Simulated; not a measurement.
# SiH2 (quintet): one geometry, many settings

What do other methods and options give for SiH2 (quintet) at this geometry, and how long do they take?

Method: the settings change from run to run; program: unnamed code, Gaussian basis.

24 further runs of the same task are left out: 10 that didn't finish, 14 set aside as unsound or not needed.

### 1 What is computed

The geometry is a PBE0/def2-TZVP stationary point (not a proven minimum) of the parent state, kept for this charge and spin.

3 atoms, charge 0, spin multiplicity 5.

Atoms are counted from 1 here; the program's logs count them from 0.

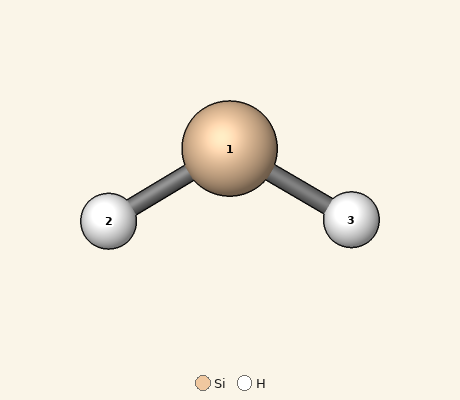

The structure; silicon light orange, hydrogen white; atoms are numbered from 1 in the order of the file.

### 2 MRCISD+Q(6,7)/6-31G*

in.yaml

```yaml
crystal:
  periodic: [false, false, false]
  atoms:
    - {symbol: Si, position_ang: [0.000000, -0.050740, 0.000000]}
    - {symbol: H, position_ang: [0.000000, 0.706913, -1.278374]}
    - {symbol: H, position_ang: [0.000000, 0.706912, 1.278374]}
basis:
  gaussian: {orbitals: "6-31G*"}
magnetization: {spin_polarized: false, initial_magnetization: 4}
correlation: {method: fic_mrcisd_q, electrons: outside_noble_gas, active_space: {window: {electrons: 6, orbitals: 7}}}
accuracy: high
```

Command:

```sh
> dft run in.yaml --threads 1 --pin off --events-out ev --progress --plain --max-ram 2393MiB
```

Output:

```text
Functional definition: HF
  name "HF"
  cite "Fock, Z. Phys. 61, 126 (1930) doi:10.1007/BF01340294"
  parent pbe
  exchange = exact_x
  correlation = 0
400 factors; integrals over basis functions are off by at most 3.4e-9 eV
mean field evaluation 1: about -7881.9407 eV, gradient 8.3e0 eV
mean field evaluation 2: about -7881.9511 eV, gradient 8.3e0 eV
mean field evaluation 4: about -7882.7236 eV, gradient 4.6e-1 eV
mean field evaluation 8: about -7882.7259 eV, gradient 3.8e-4 eV
mean field evaluation 16: about -7882.7186 eV, gradient 5.4e-1 eV
mean field -7882.72588546 eV, -289.6848331871 hartree, gradient 4.5e-8 eV, S^2 6.000000; 2 other end points of the search recorded, 0 dependent functions left out
reference -7882.72588546 eV, -289.6848331871 hartree; 10, 6 occupied and 13, 17 virtual orbitals, 400 factors
state -7883.50746747 eV, -289.7135557962 hartree
contracted CI cycle   1: correlation 0.00000000 eV, 0.0000000000 hartree, residual 7.13e0 eV
contracted CI cycle   2: correlation -1.16510657 eV, -0.0428168768 hartree, residual 1.40e0 eV
contracted CI cycle   3: correlation -1.20831078 eV, -0.0444046023 hartree, residual 2.78e-1 eV
contracted CI cycle   4: correlation -1.21047403 eV, -0.0444841003 hartree, residual 8.61e-2 eV
contracted CI cycle   5: correlation -1.21070222 eV, -0.0444924861 hartree, residual 3.21e-2 eV
contracted CI cycle   6: correlation -1.21073192 eV, -0.0444935773 hartree, residual 1.10e-2 eV
contracted CI cycle   7: correlation -1.21073469 eV, -0.0444936793 hartree, residual 3.30e-3 eV
contracted CI cycle   8: correlation -1.21073492 eV, -0.0444936877 hartree, residual 8.39e-4 eV
contracted CI cycle   9: correlation -1.21073494 eV, -0.0444936883 hartree, residual 2.30e-4 eV
contracted CI cycle  10: correlation -1.21073494 eV, -0.0444936883 hartree, residual 6.33e-5 eV
contracted CI cycle  11: correlation -1.21073494 eV, -0.0444936883 hartree, residual 1.78e-5 eV
contracted CI cycle  12: correlation -1.21073494 eV, -0.0444936883 hartree, residual 5.01e-6 eV
state -7883.50746747 eV, -289.7135557962 hartree; corrected -7884.75833514 eV, -289.7595243352 hartree
Total energy: -7884.75833514 eV, -289.7595243352 hartree
```

It took 0.9 s on 1 thread of Arm Neoverse V2, shared host.

From the report: 48 determinants; active occupations 1.94, 1.04, 1.00, 1.00, 0.96, 0.05, 0.00.

### 3 NEVPT2(6,5)/STO-3G

in.yaml

```yaml
crystal:
  periodic: [false, false, false]
  atoms:
    - {symbol: Si, position_ang: [0.000000, -0.050740, 0.000000]}
    - {symbol: H, position_ang: [0.000000, 0.706913, -1.278374]}
    - {symbol: H, position_ang: [0.000000, 0.706912, 1.278374]}
basis:
  gaussian: {orbitals: STO-3G}
magnetization: {spin_polarized: false, initial_magnetization: 4}
hamiltonian: {pseudopotentials: {relativity: none}}
correlation: {method: sc_nevpt2, electrons: outside_noble_gas, active_space: {window: {electrons: 6, orbitals: 5}}}
scf: {lower_state_search: light}
```

The command is unchanged.

Output:

```text
Functional definition: HF
  name "HF"
  cite "Fock, Z. Phys. 61, 126 (1930) doi:10.1007/BF01340294"
  parent pbe
  exchange = exact_x
  correlation = 0
115 factors; integrals over basis functions are off by at most 1.4e-5 eV
mean field evaluation 1: about -7787.9078 eV, gradient 4.6e0 eV
mean field evaluation 2: about -7787.9433 eV, gradient 4.7e0 eV
mean field evaluation 4: about -7788.1925 eV, gradient 2.8e-1 eV
mean field evaluation 8: about -7788.1942 eV, gradient 1.3e-6 eV
mean field evaluation 16: about -7788.1880 eV, gradient 7.7e-4 eV
mean field -7788.19418212 eV, -286.2108571651 hartree, gradient 3.3e-6 eV, S^2 6.000000; 2 other end points of the search recorded, 0 dependent functions left out
reference -7788.19418212 eV, -286.2108571651 hartree; 10, 6 occupied and 1, 5 virtual orbitals, 115 factors
state -7788.19418212 eV, -286.2108571651 hartree
state -7788.19418212 eV, -286.2108571651 hartree; corrected -7788.61436646 eV, -286.2262986549 hartree
Total energy: -7788.61436646 eV, -286.2262986549 hartree
```

It took 0.06 s on 1 thread of Arm Neoverse V2, shared host.

From the report: 3 determinants; active occupations 2.00, 1.00, 1.00, 1.00, 1.00.

### 4 CASSCF(6,5)/cc-pVDZ

in.yaml

```yaml
crystal:
  periodic: [false, false, false]
  atoms:
    - {symbol: Si, position_ang: [0.000000, -0.050740, 0.000000]}
    - {symbol: H, position_ang: [0.000000, 0.706913, -1.278374]}
    - {symbol: H, position_ang: [0.000000, 0.706912, 1.278374]}
basis:
  gaussian: {orbitals: cc-pVDZ}
magnetization: {spin_polarized: false, initial_magnetization: 4}
correlation: {active_space: {window: {electrons: 6, orbitals: 5}}}
output: {forces: true}
```

Launched as before.

Output:

```text
Functional definition: HF
  name "HF"
  cite "Fock, Z. Phys. 61, 126 (1930) doi:10.1007/BF01340294"
  parent pbe
  exchange = exact_x
  correlation = 0
271 factors; integrals over basis functions are off by at most 1.2e-3 eV
mean field evaluation 1: about -7882.7503 eV, gradient 8.1e0 eV
mean field evaluation 2: about -7882.7549 eV, gradient 8.1e0 eV
mean field evaluation 4: about -7883.5796 eV, gradient 5.3e-1 eV
mean field evaluation 8: about -7883.5837 eV, gradient 3.5e-4 eV
mean field evaluation 16: about -7882.6865 eV, gradient 6.5e0 eV
mean field evaluation 32: about -7882.6336 eV, gradient 8.9e-1 eV
a density is far from that of the atoms, so the factors are made again for it
289 factors; integrals over basis functions are off by at most 1.2e-3 eV
mean field evaluation 64: about -7883.4417 eV, gradient 1.9e0 eV
mean field -7883.58376785 eV, -289.7163597835 hartree, gradient 1.6e-6 eV, S^2 6.000000; 7 other end points of the search recorded, 0 dependent functions left out
reference -7883.58376785 eV, -289.7163597835 hartree; 10, 6 occupied and 18, 22 virtual orbitals, 289 factors
state -7883.58376785 eV, -289.7163597835 hartree
the calculation of the forces begins
Total energy: -7883.58376785 eV, -289.7163597835 hartree
Atom 0 at     0.000000    -0.050740     0.000000 Å, force     0.000000    -2.094291    -0.000001 eV/Å
Atom 1 at     0.000000     0.706913    -1.278374 Å, force     0.000000     1.047148    -5.270606 eV/Å
Atom 2 at     0.000000     0.706912     1.278374 Å, force    -0.000000     1.047144     5.270606 eV/Å
Dipole moment:     0.000000    -0.032326    -0.000000 e Å
```

Wall time 0.39 s (1 thread of Arm Neoverse V2, shared host).

From the report: 5 determinants; active occupations 2.00, 1.00, 1.00, 1.00, 1.00. With so small a space the active step adds no correlation: the energy is the mean field's.

### 5 CISDTQ/STO-3G

in.yaml: that of step 4 with these lines changed.

```diff
@@ -7,5 +7,5 @@
 basis:
-  gaussian: {orbitals: cc-pVDZ}
+  gaussian: {orbitals: STO-3G}
 magnetization: {spin_polarized: false, initial_magnetization: 4}
-correlation: {active_space: {window: {electrons: 6, orbitals: 5}}}
+correlation: {active_space: {ras: {orbitals: [1, 4, 1], electrons: 6, max_holes: 4, max_particles: 4}, fixed_orbitals: true}}
 output: {forces: true}
```

The command is unchanged.

Output:

```text
Functional definition: HF
  name "HF"
  cite "Fock, Z. Phys. 61, 126 (1930) doi:10.1007/BF01340294"
  parent pbe
  exchange = exact_x
  correlation = 0
115 factors; integrals over basis functions are off by at most 1.4e-5 eV
mean field evaluation 1: about -7787.9078 eV, gradient 4.6e0 eV
mean field evaluation 2: about -7787.9433 eV, gradient 4.7e0 eV
mean field evaluation 4: about -7788.1925 eV, gradient 2.8e-1 eV
mean field evaluation 8: about -7788.1942 eV, gradient 1.3e-6 eV
mean field evaluation 16: about -7788.1880 eV, gradient 7.7e-4 eV
mean field -7788.19418212 eV, -286.2108571651 hartree, gradient 3.3e-6 eV, S^2 6.000000; 2 other end points of the search recorded, 0 dependent functions left out
reference -7788.19418212 eV, -286.2108571651 hartree; 10, 6 occupied and 1, 5 virtual orbitals, 115 factors
state -7789.25277310 eV, -286.2497596662 hartree
the calculation of the forces begins
Total energy: -7789.25277310 eV, -286.2497596662 hartree
Atom 0 at     0.000000    -0.050740     0.000000 Å, force     0.000000    -3.583875    -0.000001 eV/Å
Atom 1 at     0.000000     0.706913    -1.278374 Å, force     0.000000     1.791941    -8.790024 eV/Å
Atom 2 at     0.000000     0.706912     1.278374 Å, force    -0.000000     1.791934     8.790025 eV/Å
Dipole moment:     0.000000    -0.183002    -0.000000 e Å
```

Run time: 0.06 s. Hardware: 1 thread of Arm Neoverse V2, shared host.

From the report: 12 determinants.

### 6 NEVPT2(4,6)/6-31G

in.yaml

```yaml
crystal:
  periodic: [false, false, false]
  atoms:
    - {symbol: Si, position_ang: [0.000000, -0.050740, 0.000000]}
    - {symbol: H, position_ang: [0.000000, 0.706913, -1.278374]}
    - {symbol: H, position_ang: [0.000000, 0.706912, 1.278374]}
basis:
  gaussian: {orbitals: 6-31G}
magnetization: {spin_polarized: false, initial_magnetization: 4}
correlation: {method: sc_nevpt2, electrons: outside_noble_gas, active_space: {window: {electrons: 4, orbitals: 6}}}
```

The command is unchanged.

Output:

```text
Functional definition: HF
  name "HF"
  cite "Fock, Z. Phys. 61, 126 (1930) doi:10.1007/BF01340294"
  parent pbe
  exchange = exact_x
  correlation = 0
204 factors; integrals over basis functions are off by at most 2.0e-4 eV
mean field evaluation 1: about -7881.1980 eV, gradient 8.2e0 eV
mean field evaluation 2: about -7881.2029 eV, gradient 8.2e0 eV
mean field evaluation 4: about -7881.9786 eV, gradient 4.6e-1 eV
mean field evaluation 8: about -7881.9838 eV, gradient 7.2e-4 eV
mean field evaluation 16: about -7881.3866 eV, gradient 5.2e0 eV
a density is far from that of the atoms, so the factors are made again for it
230 factors; integrals over basis functions are off by at most 1.3e-5 eV
mean field evaluation 32: about -7881.9840 eV, gradient 7.2e-4 eV
mean field -7881.98395654 eV, -289.6575678022 hartree, gradient 1.3e-6 eV, S^2 6.000000; 3 other end points of the search recorded, 0 dependent functions left out
reference -7881.98395654 eV, -289.6575678022 hartree; 10, 6 occupied and 7, 11 virtual orbitals, 230 factors
state -7882.01652235 eV, -289.6587645735 hartree
state -7882.01652235 eV, -289.6587645735 hartree; corrected -7882.77136466 eV, -289.6865045168 hartree
Total energy: -7882.77136466 eV, -289.6865045168 hartree
```

It took 0.36 s on 1 thread of Arm Neoverse V2, shared host.

From the report: 6 determinants; active occupations 1.00, 1.00, 1.00, 1.00, 0.00, 0.00.

### 7 CASSCF(6,6)/6-31++G**

in.yaml

```yaml
crystal:
  periodic: [false, false, false]
  atoms:
    - {symbol: Si, position_ang: [0.000000, -0.050740, 0.000000]}
    - {symbol: H, position_ang: [0.000000, 0.706913, -1.278374]}
    - {symbol: H, position_ang: [0.000000, 0.706912, 1.278374]}
basis:
  gaussian: {orbitals: "6-31++G**"}
magnetization: {spin_polarized: false, initial_magnetization: 4}
correlation: {active_space: {window: {electrons: 6, orbitals: 6}, states: [{multiplicity: 5, weights: [1, 0.5]}, {multiplicity: 7, weights: [1]}], root: 1}}
accuracy: high
scf: {lower_state_search: light}
output: {forces: true}
```

Same command.

Output:

```text
Functional definition: HF
  name "HF"
  cite "Fock, Z. Phys. 61, 126 (1930) doi:10.1007/BF01340294"
  parent pbe
  exchange = exact_x
  correlation = 0
608 factors; integrals over basis functions are off by at most 3.5e-9 eV
mean field evaluation 1: about -7881.3962 eV, gradient 1.0e1 eV
mean field evaluation 2: about -7881.4005 eV, gradient 1.0e1 eV
mean field evaluation 4: about -7883.0527 eV, gradient 1.3e0 eV
mean field evaluation 8: about -7883.1657 eV, gradient 1.7e-1 eV
mean field evaluation 16: about -7883.0179 eV, gradient 1.2e0 eV
mean field evaluation 32: about -7883.0397 eV, gradient 1.5e0 eV
mean field -7883.16645797 eV, -289.7010239281 hartree, gradient 5.3e-8 eV, S^2 6.000000; 8 other end points of the search recorded, 0 dependent functions left out
reference -7883.16645797 eV, -289.7010239281 hartree; 10, 6 occupied and 25, 29 virtual orbitals, 608 factors
state -7883.43737988 eV, -289.7109801248 hartree
state -7882.70400874 eV, -289.6840292325 hartree
state -7874.13718886 eV, -289.3692044085 hartree
the calculation of the forces begins
Total energy: -7882.70400874 eV, -289.6840292325 hartree
Atom 0 at     0.000000    -0.050740     0.000000 Å, force     0.000000    -8.341577    -0.000003 eV/Å
Atom 1 at     0.000000     0.706913    -1.278374 Å, force    -0.000000     4.170789    -2.257657 eV/Å
Atom 2 at     0.000000     0.706912     1.278374 Å, force    -0.000000     4.170788     2.257660 eV/Å
Dipole moment:     0.000000     0.505263     0.000000 e Å
```

Run time: 0.78 s. Hardware: 1 thread of Arm Neoverse V2, shared host.

From the report: 36 determinants; active occupations (of the averaged states) 1.56, 1.02, 1.00, 1.00, 0.81, 0.61.

### 8 CASCI(4,6)/def2-mTZVP

in.yaml

```yaml
crystal:
  periodic: [false, false, false]
  atoms:
    - {symbol: Si, position_ang: [0.000000, -0.050740, 0.000000]}
    - {symbol: H, position_ang: [0.000000, 0.706913, -1.278374]}
    - {symbol: H, position_ang: [0.000000, 0.706912, 1.278374]}
basis:
  gaussian: {orbitals: def2-mTZVP}
magnetization: {spin_polarized: false, initial_magnetization: 4}
hamiltonian: {pseudopotentials: {relativity: none}}
correlation: {active_space: {window: {electrons: 4, orbitals: 6}, fixed_orbitals: true}}
accuracy: high
```

Launched as before.

Output:

```text
Functional definition: HF
  name "HF"
  cite "Fock, Z. Phys. 61, 126 (1930) doi:10.1007/BF01340294"
  parent pbe
  exchange = exact_x
  correlation = 0
459 factors; integrals over basis functions are off by at most 3.6e-9 eV
mean field evaluation 1: about -7882.4592 eV, gradient 8.6e0 eV
mean field evaluation 2: about -7882.4639 eV, gradient 8.6e0 eV
mean field evaluation 4: about -7883.5059 eV, gradient 6.8e-1 eV
mean field evaluation 8: about -7883.5130 eV, gradient 1.8e-3 eV
mean field evaluation 16: about -7883.5041 eV, gradient 4.2e-1 eV
mean field evaluation 32: about -7883.4966 eV, gradient 3.0e-1 eV
mean field -7883.51298034 eV, -289.7137583905 hartree, gradient 5.5e-8 eV, S^2 6.000000; 4 other end points of the search recorded, 0 dependent functions left out
reference -7883.51298034 eV, -289.7137583905 hartree; 10, 6 occupied and 18, 22 virtual orbitals, 459 factors
state -7883.51461589 eV, -289.7138184959 hartree
Total energy: -7883.51461589 eV, -289.7138184959 hartree
```

Run time: 0.18 s. Hardware: 1 thread of Arm Neoverse V2, shared host.

From the report: 6 determinants; active occupations 1.00, 1.00, 1.00, 1.00, 0.00, 0.00.

### 9 MP2 on ROHF/6-31G*

in.yaml

```yaml
crystal:
  periodic: [false, false, false]
  atoms:
    - {symbol: Si, position_ang: [0.000000, -0.050740, 0.000000]}
    - {symbol: H, position_ang: [0.000000, 0.706913, -1.278374]}
    - {symbol: H, position_ang: [0.000000, 0.706912, 1.278374]}
basis:
  gaussian: {orbitals: "6-31G*"}
magnetization: {spin_polarized: false, initial_magnetization: 4}
correlation: {method: mp2, electrons: outside_noble_gas}
output: {forces: true}
```

Launched as before.

Output:

```text
Functional definition: HF
  name "HF"
  cite "Fock, Z. Phys. 61, 126 (1930) doi:10.1007/BF01340294"
  parent pbe
  exchange = exact_x
  correlation = 0
229 factors; integrals over basis functions are off by at most 8.3e-4 eV
mean field evaluation 1: about -7881.9419 eV, gradient 8.3e0 eV
mean field evaluation 2: about -7881.9512 eV, gradient 8.3e0 eV
mean field evaluation 4: about -7882.7233 eV, gradient 4.6e-1 eV
mean field evaluation 8: about -7882.7258 eV, gradient 3.1e-4 eV
mean field evaluation 16: about -7882.5737 eV, gradient 1.1e0 eV
a density is far from that of the atoms, so the factors are made again for it
261 factors; integrals over basis functions are off by at most 4.3e-5 eV
mean field evaluation 32: about -7882.7259 eV, gradient 1.1e-6 eV
mean field -7882.72586870 eV, -289.6848325713 hartree, gradient 2.9e-6 eV, S^2 6.000000; 3 other end points of the search recorded, 0 dependent functions left out
mean field evaluation 64: about -7881.9669 eV, gradient 7.9e-3 eV
5 core orbitals not correlated: weight in the atoms' cores, before any rotation towards them, 1.000 or more for the frozen orbitals, at most 0.000 for the correlated occupied ones
reference -7882.72586870 eV, -289.6848325713 hartree; 5, 1 occupied and 13, 17 virtual orbitals, 261 factors
second order -1.36183083 eV of doubles, -0.07191489 eV of singles
the calculation of the forces begins
Total energy: -7884.15961442 eV, -289.7375217547 hartree
Atom 0 at     0.000000    -0.050740     0.000000 Å, force    -0.000000    -1.363469    -0.000000 eV/Å
Atom 1 at     0.000000     0.706913    -1.278374 Å, force     0.000000     0.681736    -5.696540 eV/Å
Atom 2 at     0.000000     0.706912     1.278374 Å, force     0.000000     0.681732     5.696540 eV/Å
Dipole moment:     0.000000    -0.083617    -0.000000 e Å
```

It took 0.27 s on 1 thread of Arm Neoverse V2, shared host.

### 10 CASSCF(4,10)/cc-pVDZ

in.yaml: that of step 9 with these lines changed.

```diff
@@ -7,5 +7,6 @@
 basis:
-  gaussian: {orbitals: "6-31G*"}
+  gaussian: {orbitals: cc-pVDZ}
 magnetization: {spin_polarized: false, initial_magnetization: 4}
-correlation: {method: mp2, electrons: outside_noble_gas}
-output: {forces: true}
+hamiltonian: {pseudopotentials: {relativity: none}}
+correlation: {active_space: {window: {electrons: 4, orbitals: 10}}}
+accuracy: high
```

The command is unchanged.

Output:

```text
Functional definition: HF
  name "HF"
  cite "Fock, Z. Phys. 61, 126 (1930) doi:10.1007/BF01340294"
  parent pbe
  exchange = exact_x
  correlation = 0
547 factors; integrals over basis functions are off by at most 3.1e-9 eV
mean field evaluation 1: about -7882.7411 eV, gradient 8.1e0 eV
mean field evaluation 2: about -7882.7535 eV, gradient 8.1e0 eV
mean field evaluation 4: about -7883.5773 eV, gradient 5.4e-1 eV
mean field evaluation 8: about -7883.5838 eV, gradient 6.9e-4 eV
mean field evaluation 16: about -7883.4104 eV, gradient 1.3e0 eV
mean field evaluation 32: about -7882.5195 eV, gradient 1.4e-2 eV
mean field -7883.58379771 eV, -289.7163608810 hartree, gradient 4.6e-8 eV, S^2 6.000000; 5 other end points of the search recorded, 0 dependent functions left out
reference -7883.58379771 eV, -289.7163608810 hartree; 10, 6 occupied and 18, 22 virtual orbitals, 547 factors
state -7883.90148233 eV, -289.7280355751 hartree
Total energy: -7883.90148233 eV, -289.7280355751 hartree
```

Run time: 3 s. Hardware: 1 thread of Arm Neoverse V2, shared host.

From the report: 210 determinants; active occupations 1.00, 1.00, 0.99, 0.99, 0.00, 0.00, 0.00, 0.00, 0.00, 0.00.

### 11 The runs in one table

Where basis and cores are those of an earlier FCI/cc-pVDZ run (-7886.1062 eV), and the state is the same kind, the miss against it is given.

```
                                               level         correlated  functions  energy (eV)  from FCI (meV)    time
                                MRCISD+Q(6,7)/6-31G*  outside noble gas         23   -7884.7583                   0.9 s
                                  NEVPT2(6,5)/STO-3G  outside noble gas         11   -7788.6144                  0.06 s
                                 CASSCF(6,5)/cc-pVDZ                            28   -7883.5838          2522.5  0.39 s
                                       CISDTQ/STO-3G            valence         11   -7789.2528                  0.06 s
                                   NEVPT2(4,6)/6-31G  outside noble gas         17   -7882.7714                  0.36 s
CASSCF(6,6)/6-31++G** (excited root 1 of an average)                            35   -7882.7040                  0.78 s
                               CASCI(4,6)/def2-mTZVP                            28   -7883.5146                  0.18 s
                                  MP2 on ROHF/6-31G*  outside noble gas         23   -7884.1596                  0.27 s
                                CASSCF(4,10)/cc-pVDZ                            28   -7883.9015                     3 s
```

### 12 Results

| quantity | value |
| --- | --- |
| runs | 9 |
| quickest | NEVPT2(6,5)/STO-3G, 0.06 s |
| slowest | CASSCF(4,10)/cc-pVDZ, 3 s |

**Reading.** Total energies in different bases, with other cores or another treatment of relativity can't be set against each other. CASSCF(4,10)/cc-pVDZ took 49 times as long as NEVPT2(6,5)/STO-3G; the jobs differ in more than the method. Hartree-Fock, CASSCF and CASCI lack dynamic correlation by design.
